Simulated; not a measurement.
Single-point calculation of Mo3S6O (part 1 of 3)

- system: Mo3S6O (slab, 10 atoms in the cell)
- method: DFT, PBEsol, plane waves, PAW, spin-polarised

The structure derives from an entry of the Crystallography Open Database. Figures and captions count atoms from 1; the log counts them from 0 in places.

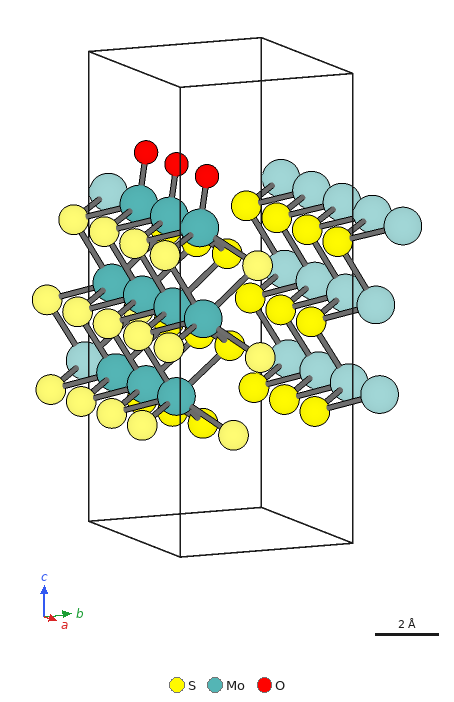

Figure 1. The input geometry (ball-and-stick view of the 3 × 1 repeat of the cell, with the vacuum cut short, seen slightly off an axis; neighbours outside the cell are drawn fainter). An atom can appear more than once, as a periodic image.

## Results in brief

```tsv
quantity	value
outcome	converged
electrons treated	84
free energy	−20567.7727 eV
Fermi energy	−0.896 eV
gap on the k-point mesh	none (metallic)
net moment of the cell	0.57 μB
integrated absolute moment	0.68 μB
largest force (length of the vector)	0.685 eV/Å
hardware	2 threads of Intel Xeon (Sapphire Rapids), 192 GiB of memory available, shared host
wall time	4 min (CPU time 7.8 min)
peak memory	1.2 GiB
```

Settings chosen away from the usual ones: scf.initial_density.chi_scale set to 0.3.

## Input file
```yaml
crystal:
  lattice:
    - [3.1431208285, 0.0, 0.0]
    - [-1.5715604142, 6.3484651024, 0.0]
    - [0.0, 0.0, 25.5089153959]
  atoms:
    - { symbol: S, position: [0.1419093188, 0.2838186376, 0.333216833] }
    - { symbol: S, position: [0.8989910965, 0.797982193, 0.35067707] }
    - { symbol: Mo, position: [0.5306428733, 0.0612857467, 0.3771528412] }
    - { symbol: S, position: [0.6725497373, 0.3450994746, 0.4388300155] }
    - { symbol: S, position: [0.429631515, 0.85926303, 0.4562902525] }
    - { symbol: Mo, position: [0.0613536303, 0.1226604803, 0.4827377302] }
    - { symbol: S, position: [0.2060356956, 0.411925948, 0.5472500938] }
    - { symbol: S, position: [0.9597023812, 0.919418608, 0.5650513899] }
    - { symbol: Mo, position: [0.5927197685, 0.1854214042, 0.589816351] }
    - { symbol: O, position: [0.6118064763, 0.2237958848, 0.65509791], spin: 2.0 }
basis:
  ecutwfc: 420
kpoints:
  mp_grid: { grid: [9, 4, 1] }
hamiltonian:
  xc: pbesol
scf:
  occupations: { method: gaussian, width: 0.05 }
  initial_density: { chi_scale: 0.3 }
output:
  forces: true
  eigenvalues: true
magnetization:
  spin_polarized: true
efield:
  axis: 3
  dipole_correction: true
  ramp_width: 0.04
```

Command:
```bash
dft run input.yaml --threads 2 --pin off --max-ram 5120MiB --backend cpu --events-out ev --progress --plain --runs-dir out
```

## The program's output
```
Engine: dft, x86_64-unknown-linux-gnu
Pseudopotentials: kind: paw
Pseudopotential: S, paw, valence charge 6, recommended cutoff 420 eV (normal), S.paw
Pseudopotential: Mo, paw, valence charge 14, recommended cutoff 420 eV (normal), Mo.paw
Pseudopotential: O, paw, valence charge 6, recommended cutoff 420 eV (normal), O.paw
Functional definition: PBEsol
  exchange = pbesol_x
  correlation = pbesol_c
Crystal: 10 atoms, lattice volume = 509.005 Å³
Basis set: ecut = 420 eV, 9909 PW (Γ), exchange–correlation on 48×90×360 points (8 copies of the dense FFT grid, shifted against one another)
Bands: 53, of which v1, the nominal top of the filled ones, is band 42 counted from 1 (41 counted from 0)
Symmetry: 1 space group operations
k-points: 19 of 36 (time reversal used)
Non-local potential: S, projectors of the file, l = 0: 2, l = 1: 2, l = 2: 2
Non-local potential: Mo, projectors of the file, l = 0: 3, l = 1: 2, l = 2: 2, l = 3: 1
Non-local potential: O, projectors of the file, l = 0: 2, l = 1: 2, l = 2: 1
PAW form: soft (Blöchl's): semilocal exchange-correlation on the pseudo side does not see the compensation charge
PAW frozen core: S, regenerated for the run's functional, and the local potential with it (the file was generated under x = pbe(κ = 0.804, μ = 0.2195149727645171), c = pbe(β = 0.06672455060314922))
PAW frozen core: Mo, regenerated for the run's functional, and the local potential with it (the file was generated under x = pbe(κ = 0.804, μ = 0.2195149727645171), c = pbe(β = 0.06672455060314922))
PAW frozen core: O, regenerated for the run's functional, and the local potential with it (the file was generated under x = pbe(κ = 0.804, μ = 0.2195149727645171), c = pbe(β = 0.06672455060314922))
PAW one-centre angular grid: S, 110 points (default); XC on 64 Gauss nodes
PAW one-centre angular grid: Mo, 590 points (default); XC on 64 Gauss nodes
PAW one-centre angular grid: O, 110 points (default); XC on 64 Gauss nodes
Initial density: superposition of atomic densities (chi_scale 0.3, normalization cell, long waves kept whole (reshape's long-wave potential 9.20 eV rms))
Starting moments: Σ|m| = 2 μB on 1 of 10 sites
Initial wavefunctions: pseudopotential atomic-orbital guess
Functional: x = pbesol(κ = 0.804, μ = 0.12345679012345678), c = pbesol(β = 0.046)
```
